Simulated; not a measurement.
# Structure of Rb₄CdCl₆

Rb₄CdCl₆ in the trigonal space group R3̄c, with a = 12.490 Å and c = 15.636 Å. This is the relaxed structure, by r²SCAN.

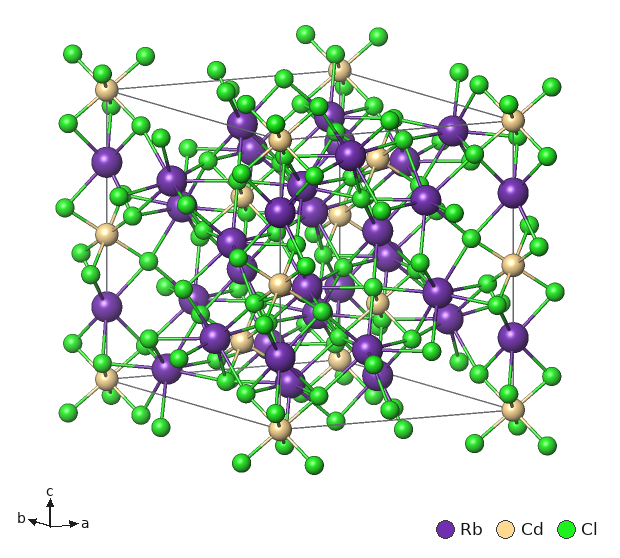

The frame is the conventional cell. Atoms beyond the cell are drawn where they complete the neighbours of those inside.

**How many Cl atoms surround each Cd, and how are they arranged?** Six Cl, at the corners of a regular octahedron, 2.67 Å away.

**And seen from Cl: to which atoms is it bound?** To one Cd and five Rb.

The structure is taken as given: this run doesn't tell whether it is the form that the compound takes at room conditions.

Run time: 35 s on 4 threads of Intel Xeon Platinum 8375C at 2.90GHz (Ice Lake), shared host (cell relaxation, r2SCAN, Rb4CdCl6, 22 atoms, k-mesh 3×3×3, cutoff 500 eV).
